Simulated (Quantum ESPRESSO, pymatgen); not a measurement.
# Which functional reproduces the cell of TiO2 (Anatase)?

The experiment: a structure determination of TiO2 (Anatase) (doi:10.1524/zkri.1972.136.3-4.273, 1972; from the Crystallography Open Database) gives coordinates of symmetry I4_1/amd and, in the standard setting, a = 3.7842 Å, c = 9.5146 Å, at 298.15 K. Of 3 other database entries left by a screen for date, conditions and known doubts (one for each paper, copies merged, outliers from papers on other subjects dropped), 3 agree within 0.3 % on the edges; their volumes differ by 0.0 to +0.1 %. The database also has entries of this formula in P4_2/mnm, Pbca and Pbcn, which weren't examined. The runs start from another database entry of the same phase, one of these (a = 3.7850 Å, c = 9.5196 Å). The calculations give a static lattice, without the thermal and zero-point expansion that the measured cell holds, so a cell somewhat smaller than measured can be the better one. How near does each level of theory come, and at what cost?

Main program and level: Quantum ESPRESSO 7.5; plane-wave DFT, scalar-relativistic, without spin-orbit coupling; levels PBE, PBEsol, LDA, vdW-DF-cx, rev-vdW-DF2 and PBE-D3(BJ), program as each step says.

### Step 1. The starting structure

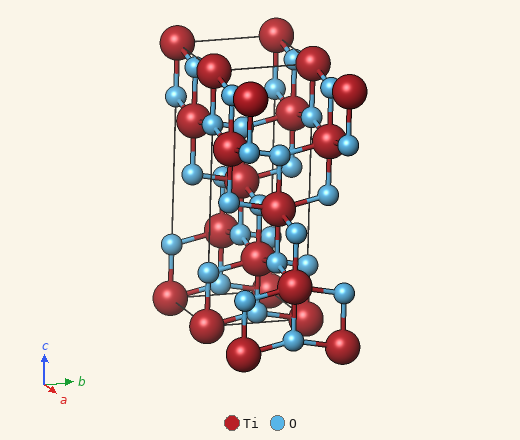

The cell as given, slightly off an axis (titanium red, oxygen blue). 2×1×1 cells are drawn. This picture shows the conventional cell, with its axes. Some periodic images of atoms are drawn too.

### Step 2. PBE, the base run (Quantum ESPRESSO, GBRV 1.5 ultrasoft)

PBE is the base level; it sets the cell against which the other runs are read. The cutoff is 544 eV.

Input file pw.in:

```
&control
  calculation = 'vc-relax'
  pseudo_dir = './'
  outdir = './tmp'
  disk_io = 'none'
  tstress = .true.
  tprnfor = .true.
  forc_conv_thr = 3.89e-04
  etot_conv_thr = 1.0e-4
  nstep = 60
/
&system
  ibrav = 0
  nat = 6
  ntyp = 2
  ecutwfc = 40
  ecutrho = 240
  occupations = 'smearing'
  smearing = 'fd'
  degauss = 0.00367
/
&electrons
  conv_thr = 3.0e-08
  mixing_beta = 0.4
  electron_maxstep = 120
/
&ions
/
&cell
  press_conv_thr = 0.15
/
ATOMIC_SPECIES
  Ti 47.867 ti_pbe_v1.4.uspp.F.UPF
  O 15.999 o_pbe_v1.2.uspp.F.UPF
CELL_PARAMETERS angstrom
  -1.89250000 1.89250000 4.75980000
  1.89250000 -1.89250000 4.75980000
  1.89250000 1.89250000 -4.75980000
ATOMIC_POSITIONS crystal
  Ti 0.00000000 0.00000000 0.00000000
  Ti 0.75000000 0.25000000 0.50000000
  O 0.21017000 0.21017000 0.00000000
  O 0.96017000 0.46017000 0.50000000
  O 0.53983000 0.03983000 0.50000000
  O 0.78983000 0.78983000 0.00000000
K_POINTS automatic
  10 10 10 0 0 0
```

Started as:

```
$ OMP_NUM_THREADS=1 mpirun -n 8 pw.x -nk 8 -in pw.in > pw.x.log
```

The program printed:

```text
Program PWSCF v.7.5 starts

     This program is part of the open-source Quantum ESPRESSO suite
     for quantum simulation of materials; please cite
         "P. Giannozzi et al., J. Phys.:Condens. Matter 21 395502 (2009);
         "P. Giannozzi et al., J. Phys.:Condens. Matter 29 465901 (2017);
         "P. Giannozzi et al., J. Chem. Phys. 152 154105 (2020);
          URL
     in publications or presentations arising from this work. More details at

     Parallel version (MPI & OpenMP), running on       8 processor cores
     Number of MPI processes:                 8
     Threads/MPI process:                     1

     MPI processes distributed on     1 nodes
     205864 MiB available memory on the printing compute node when the environment starts

     Current dimensions of program PWSCF are:
     Max number of different atomic species (ntypx) = 10
     Max number of k-points (npk) =  40000
     Max angular momentum in pseudopotentials (lmaxx) =  4
     Message from routine setup:
     using ibrav=0 with symmetry is DISCOURAGED, use correct ibrav instead

     K-points division:     npool     =       8
     Subspace diagonalization in iterative solution of the eigenvalue problem:
     a serial algorithm will be used

     G-vector sticks info
     --------------------
     sticks:   dense  smooth     PW     G-vecs:    dense   smooth      PW
     Sum        1745    1161    425                28957    15761    3509

     Using Slab Decomposition

     bravais-lattice index     =            0
     lattice parameter (alat)  =      10.3192  a.u.
     unit-cell volume          =     460.1687 (a.u.)^3
     number of atoms/cell      =            6
     number of atomic types    =            2
     number of electrons       =        48.00
     number of Kohn-Sham states=           29
     kinetic-energy cutoff     =      40.0000  Ry
     charge density cutoff     =     240.0000  Ry
     scf convergence threshold =      3.0E-08
     mixing beta               =       0.4000
     number of iterations used =            8  plain     mixing
     energy convergence thresh.=      1.0E-04
     force convergence thresh. =      3.9E-04
     press convergence thresh. =      1.5E-01
     Exchange-correlation= SLA  PW   PBE  PBE
                           (   1   4   3   4   0   0   0)
     nstep                     =           60

     celldm(1)=  10.319152  celldm(2)=   0.000000  celldm(3)=   0.000000
     celldm(4)=   0.000000  celldm(5)=   0.000000  celldm(6)=   0.000000

     crystal axes: (cart. coord. in units of alat)
               a(1) = (  -0.346570   0.346570   0.871653 )
               a(2) = (   0.346570  -0.346570   0.871653 )
               a(3) = (   0.346570   0.346570  -0.871653 )

     reciprocal axes: (cart. coord. in units 2 pi/alat)
               b(1) = (  0.000000  1.442711  0.573623 )
               b(2) = (  1.442711  0.000000  0.573623 )
               b(3) = (  1.442711  1.442711  0.000000 )

     PseudoPot. # 1 for Ti read from file:
     ./ti_pbe_v1.4.uspp.F.UPF
     Pseudo is Ultrasoft + core correction, Zval = 12.0
     Generated by new atomic code, or converted to UPF format
     Using radial grid of  851 points,  6 beta functions with:
                l(1) =   0
                l(2) =   0
                l(3) =   1
                l(4) =   1
                l(5) =   2
                l(6) =   2
     Q(r) pseudized with  6 coefficients,  rinner =    1.000   1.000   1.000
                                                       1.000   1.000

     PseudoPot. # 2 for O  read from file:
     ./o_pbe_v1.2.uspp.F.UPF
     Pseudo is Ultrasoft + core correction, Zval =  6.0
     Generated by new atomic code, or converted to UPF format
     Using radial grid of  737 points,  5 beta functions with:
                l(1) =   0
                l(2) =   0
                l(3) =   1
                l(4) =   1
[...]
Q(r) pseudized with  8 coefficients,  rinner =    0.900   0.900   0.900
                                                       0.900   0.900

     atomic species   valence    mass     pseudopotential
     Ti               12.00    47.86700     Ti( 1.00)
     O                 6.00    15.99900     O ( 1.00)

     16 Sym. Ops., with inversion, found ( 8 have fractional translation)

   Cartesian axes

     site n.     atom                  positions (alat units)
         1        Ti     tau(   1) = (   0.0000000   0.0000000   0.0000000  )
         2        Ti     tau(   2) = (   0.0000000   0.3465698   0.4358264  )
         3        O      tau(   3) = (  -0.0000000   0.0000000   0.3663906  )
         4        O      tau(   4) = (   0.0000000   0.3465698   0.8022170  )
         5        O      tau(   5) = (   0.0000000   0.3465698   0.0694359  )
         6        O      tau(   6) = (   0.0000000  -0.0000000   1.3769152  )

     number of k points=   102  Fermi-Dirac smearing, width (Ry)=  0.0037
     [... k-point list left out ...]

     Dense  grid:    28957 G-vectors     FFT dimensions: (  60,  60,  54)

     Smooth grid:    15761 G-vectors     FFT dimensions: (  48,  48,  48)

     Estimated max dynamical RAM per process >      57.26 MB

     Estimated total dynamical RAM >     408.60 MB

     Check: negative core charge=   -0.000008

[...]
b(3) = (  1.436122  1.436122  0.000000 )

     PseudoPot. # 1 for Ti read from file:
     ./ti_pbe_v1.4.uspp.F.UPF
     Pseudo is Ultrasoft + core correction, Zval = 12.0
     Generated by new atomic code, or converted to UPF format
     Using radial grid of  851 points,  6 beta functions with:
[...]
Q(r) pseudized with  6 coefficients,  rinner =    1.000   1.000   1.000
                                                       1.000   1.000

     PseudoPot. # 2 for O  read from file:
     ./o_pbe_v1.2.uspp.F.UPF
     Pseudo is Ultrasoft + core correction, Zval =  6.0
     Generated by new atomic code, or converted to UPF format
     Using radial grid of  737 points,  5 beta functions with:
                l(1) =   0
                l(2) =   0
                l(3) =   1
                l(4) =   1
                l(5) =   2
     Q(r) pseudized with  8 coefficients,  rinner =    0.900   0.900   0.900
                                                       0.900   0.900

     atomic species   valence    mass     pseudopotential
     Ti               12.00    47.86700     Ti( 1.00)
     O                 6.00    15.99900     O ( 1.00)

     16 Sym. Ops., with inversion, found ( 8 have fractional translation)

   Cartesian axes

     site n.     atom                  positions (alat units)
         1        Ti     tau(   1) = (  -0.0000000  -0.0000000  -0.0000000  )
         2        Ti     tau(   2) = (   0.0000000   0.3481599   0.4438026  )
         3        O      tau(   3) = (  -0.0000000   0.0000000   0.3667922  )
         4        O      tau(   4) = (  -0.0000000   0.3481599   0.8105948  )
         5        O      tau(   5) = (   0.0000000   0.3481599   0.0770104  )
         6        O      tau(   6) = (  -0.0000000   0.0000000   1.4084182  )

     number of k points=   102  Fermi-Dirac smearing, width (Ry)=  0.0037
     [... k-point list left out ...]

     Dense  grid:    29693 G-vectors     FFT dimensions: (  60,  60,  54)

     Smooth grid:    16145 G-vectors     FFT dimensions: (  48,  48,  48)

     Estimated max dynamical RAM per process >      58.72 MB

     Estimated total dynamical RAM >     419.03 MB

     Check: negative core charge=   -0.000008

     Initial potential from superposition of free atoms

     starting charge      45.9999, renormalised to      48.0000

[...]
Starting wfcs are   36 randomized atomic wfcs

[...]
per-process dynamical memory:    49.9 Mb

     Self-consistent Calculation

[...]
c_bands:  1 eigenvalues not converged
     c_bands:  1 eigenvalues not converged
[...]
total energy              =    -368.46466753 Ry
[...]
iteration # 11     ecut=    40.00 Ry     beta= 0.40
     Davidson diagonalization with overlap
     ethr =  8.57E-09,  avg # of iterations =  2.6

[...]
total cpu time spent up to now is      281.6 secs

     total energy              =    -368.46466764 Ry
     estimated scf accuracy    <       0.00000075 Ry

     iteration # 12     ecut=    40.00 Ry     beta= 0.40
     Davidson diagonalization with overlap
     ethr =  1.56E-09,  avg # of iterations =  4.0

[...]
total cpu time spent up to now is      285.0 secs

     total energy              =    -368.46466789 Ry
     estimated scf accuracy    <       0.00000008 Ry

     iteration # 13     ecut=    40.00 Ry     beta= 0.40
     Davidson diagonalization with overlap
     ethr =  1.77E-10,  avg # of iterations =  1.6

     negative rho (up, down):  2.443E-03 0.000E+00

     total cpu time spent up to now is      287.6 secs

     total energy              =    -368.46466788 Ry
     estimated scf accuracy    <       0.00000002 Ry

     iteration # 14     ecut=    40.00 Ry     beta= 0.40
     Davidson diagonalization with overlap
     ethr =  4.74E-11,  avg # of iterations =  3.3

     negative rho (up, down):  2.443E-03 0.000E+00

     total cpu time spent up to now is      290.7 secs

     total energy              =    -368.46466789 Ry
     estimated scf accuracy    <          1.9E-09 Ry

     iteration # 15     ecut=    40.00 Ry     beta= 0.40
     Davidson diagonalization with overlap
     ethr =  3.87E-12,  avg # of iterations =  2.3

     negative rho (up, down):  2.443E-03 0.000E+00

     total cpu time spent up to now is      293.4 secs

     End of self-consistent calculation
     [... eigenvalues left out ...]
     the Fermi energy is     8.1012 ev

!    total energy              =    -368.46466789 Ry
     estimated scf accuracy    <          5.2E-11 Ry
     smearing contrib. (-TS)   =      -0.00000000 Ry
     internal energy E=F+TS    =    -368.46466789 Ry

     The total energy is F=E-TS. E is the sum of the following terms:
     one-electron contribution =    -164.25226926 Ry
     hartree contribution      =     102.73631404 Ry
     xc contribution           =     -65.23178097 Ry
     ewald contribution        =    -241.71693170 Ry

     convergence has been achieved in  15 iterations

     negative rho (up, down):  2.443E-03 0.000E+00

     Forces acting on atoms (cartesian axes, Ry/au):

[...]
atom    2 type  1   force =    -0.00000000    0.00000000   -0.00000000
     atom    3 type  2   force =    -0.00000000    0.00000000    0.00002028
     atom    4 type  2   force =     0.00000000   -0.00000000    0.00002028
     atom    5 type  2   force =     0.00000000    0.00000000   -0.00002028
     atom    6 type  2   force =     0.00000000    0.00000000   -0.00002028

     Total force =     0.000041     Total SCF correction =     0.000002

     Computing stress (Cartesian axis) and pressure

     negative rho (up, down):  2.443E-03 0.000E+00
          total   stress  (Ry/bohr**3)                   (kbar)     P=        0.52
   0.00000258   0.00000000  -0.00000000            0.38        0.00       -0.00
  -0.00000000   0.00000258  -0.00000000           -0.00        0.38       -0.00
   0.00000000   0.00000000   0.00000539            0.00        0.00        0.79

     Message from routine punch:
     Nothing written, as per user request (disk_io='none')

     [... timings left out ...]
=------------------------------------------------------------------------------=
   JOB DONE.
=------------------------------------------------------------------------------=
```

Wall time 4.9 min (8 MPI ranks of Arm Neoverse V1, shared host); peak memory 0.83 GiB.

The steps of the relaxation:

```
step  energy less that of the first step (eV)  largest force (eV/Å)  volume (Å³)
   1                                   0.0000                0.1903        68.19
   2                                  -0.0234                0.2046        69.71
   3                                  -0.0265                0.1234        69.73
   4                                  -0.0288                0.0308        69.79
   5                                  -0.0303                0.0083        69.86
   6                                  -0.0315                0.0220        69.92
   7                                  -0.0329                0.0242        69.99
   8                                  -0.0337                0.0111        70.08
   9                                  -0.0337                0.0034        70.08
  10                                  -0.0337                0.0003        70.08
  11                                  -0.0349                0.0005        70.08
```

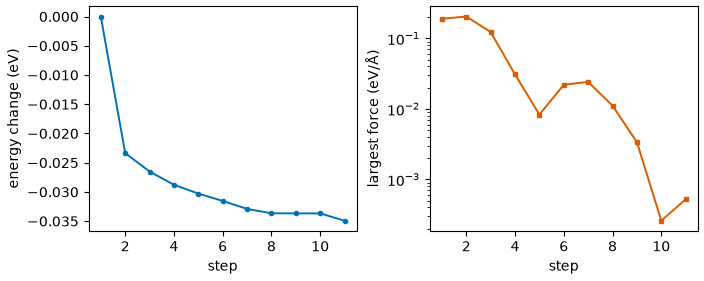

Energy and largest force along the relaxation.

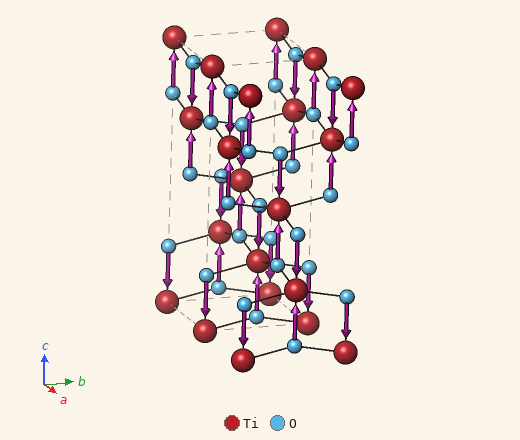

Displacements in the relaxation, exaggerated, measured against the changing cell; the longest in the cell stands for 0.03 Å. 2×1×1 conventional cells are drawn. Some periodic images of atoms are drawn too.

```
conventional cell, symmetrised  before  after  change
                         a (Å)   3.785  3.802  +0.5 %
                         b (Å)   3.785  3.802  +0.5 %
                         c (Å)   9.520  9.694  +1.8 %
              volume (Å³/atom)   11.36  11.68  +2.8 %
```

The atoms that moved most (Å, as changes of fractional coordinates times the final cell):

```
atom     dx     dy      dz  length
  O3  0.000  0.000  -0.034   0.034
  O4  0.000  0.000  -0.034   0.034
  O5  0.000  0.000   0.034   0.034
  O6  0.000  0.000   0.034   0.034
```

The relaxed structure:

```
Ti O
1.0
    -1.90118    1.90118    4.84691
     1.90118   -1.90118    4.84691
     1.90118    1.90118   -4.84691
Ti O
2 4
Direct
  0.00000 0.00000 0.00000
  0.75000 0.25000 0.50000
  0.20662 0.20662 0.00000
  0.95662 0.45662 0.50000
  0.54338 0.04338 0.50000
  0.79338 0.79338 0.00000
```

Quantum ESPRESSO ends a cell relaxation with one calculation on a basis chosen anew, whose energy isn't comparable with those of the walk. The program keeps the symmetry of the start, so no distortion to lower symmetry was tested.

Conventional cell: a = 3.8024 Å (+0.48 %), c = 9.6938 Å (+1.88 %); volume 11.679 Å³ an atom.

PBE: volume error +2.9 %.

### Step 3. PBEsol

PBEsol was built with lattice constants of solids in mind.

pw.in: that of step 2 with these lines changed.

```diff
@@ -32,4 +32,4 @@
 ATOMIC_SPECIES
-  Ti 47.867 ti_pbe_v1.4.uspp.F.UPF
-  O 15.999 o_pbe_v1.2.uspp.F.UPF
+  Ti 47.867 ti_pbesol_v1.4.uspp.F.UPF
+  O 15.999 o_pbesol_v1.2.uspp.F.UPF
 CELL_PARAMETERS angstrom
```

The program printed:

```text
[banner, memory and clock lines left out]
Program PWSCF v.7.5 starts

          URL

     Message from routine setup:
     using ibrav=0 with symmetry is DISCOURAGED, use correct ibrav instead

     G-vector sticks info

     bravais-lattice index     =            0
     lattice parameter (alat)  =      10.3192  a.u.
     unit-cell volume          =     460.1687 (a.u.)^3
     number of atoms/cell      =            6
[...]
Computing stress (Cartesian axis) and pressure

     negative rho (up, down):  2.054E-03 0.000E+00
          total   stress  (Ry/bohr**3)                   (kbar)     P=       -0.07
[...]
0.00000000  -0.00000070   0.00000000            0.00       -0.10        0.00
   0.00000000   0.00000000   0.00000003            0.00        0.00        0.00

     Message from routine punch:
     Nothing written, as per user request (disk_io='none')

     [... timings left out ...]
[key lines of the parts left out:]
!    total energy              =    -367.99615628 Ry
the Fermi energy is     8.3374 ev
convergence has been achieved in  15 iterations
```

Run time: 4.9 min. Hardware: 8 MPI ranks; peak memory 0.85 GiB.

Conventional cell: a = 3.7729 Å (-0.30 %), c = 9.5518 Å (+0.39 %); volume 11.330 Å³ an atom.

PBEsol: volume error -0.2 %, against +2.9 % for PBE; the edges move by 1.47 % at most.

### Step 4. LDA

LDA binds too strongly as a rule, so it should give a small cell.

pw.in: that of step 3 with these lines changed.

```diff
@@ -32,4 +32,4 @@
 ATOMIC_SPECIES
-  Ti 47.867 ti_pbesol_v1.4.uspp.F.UPF
-  O 15.999 o_pbesol_v1.2.uspp.F.UPF
+  Ti 47.867 ti_lda_v1.4.uspp.F.UPF
+  O 15.999 o_lda_v1.2.uspp.F.UPF
 CELL_PARAMETERS angstrom
```

The program printed:

```text
[banner, memory and clock lines left out]
Program PWSCF v.7.5 starts

          URL

     Message from routine setup:
     using ibrav=0 with symmetry is DISCOURAGED, use correct ibrav instead

     G-vector sticks info

     bravais-lattice index     =            0
     lattice parameter (alat)  =      10.3192  a.u.
     unit-cell volume          =     460.1687 (a.u.)^3
     number of atoms/cell      =            6
[...]
Computing stress (Cartesian axis) and pressure

     negative rho (up, down):  1.464E-03 0.000E+00
          total   stress  (Ry/bohr**3)                   (kbar)     P=       -0.29
[...]
-0.00000000  -0.00000205  -0.00000000           -0.00       -0.30       -0.00
  -0.00000000   0.00000000  -0.00000183           -0.00        0.00       -0.27

     Message from routine punch:
     Nothing written, as per user request (disk_io='none')

     [... timings left out ...]
[key lines of the parts left out:]
!    total energy              =    -368.43203521 Ry
the Fermi energy is     8.4317 ev
convergence has been achieved in  14 iterations
```

Wall time 5.1 min (8 MPI ranks); peak memory 0.71 GiB.

Conventional cell: a = 3.7458 Å (-1.02 %), c = 9.4558 Å (-0.62 %); volume 11.056 Å³ an atom.

LDA: volume error -2.6 %, against +2.9 % for PBE; the edges move by 2.46 % at most.

[end of part 1 of 2]

[Logs are printed without paths, hosts, clocks, repeated set-up lines and the standing remarks that a program may print on its own settings, such as how far it seeks lower states.]

[Hosts, paths, dates, database ids (printed as entryN), source tags and the programs' standing remarks are cut or masked in the printed files.]

[Quantum ESPRESSO's closing line is left out.]
